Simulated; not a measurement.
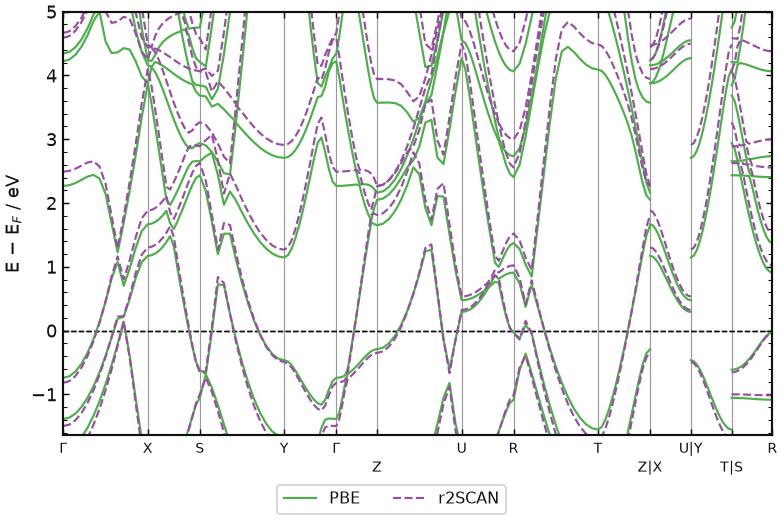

Band structures of Li₃Al, space group Pmmm (No. 47), 4 atoms in the cell, by two methods on the same cell. Each is counted from its own Fermi level.

> What changes from one method to the other?

Both give a metal. The 4 bands that come within 1 eV of the Fermi level differ by 0.15 eV on average and by 0.40 eV at most (between R and T).

Settings. PBE: DFT PBE, scalar-relativistic, plane waves, PAW, no spin polarisation, 16×10×8 k mesh, 420 eV cutoff. r2SCAN: DFT r2SCAN, scalar-relativistic, plane waves, PAW, no spin polarisation, 16×10×8 k mesh, 500 eV cutoff, Gaussian smearing of 0.1 eV.

The structure is an invented one, so it need not be a known or stable phase.

Of two timed runs behind this (inputs of 4 atoms), the shorter took 2.2 min of wall time and the longer 3.7 min, on one thread of Intel Xeon at 2.5 GHz (Skylake/Cascade Lake). The hosts were shared, so the times are rough. The program was a development build.
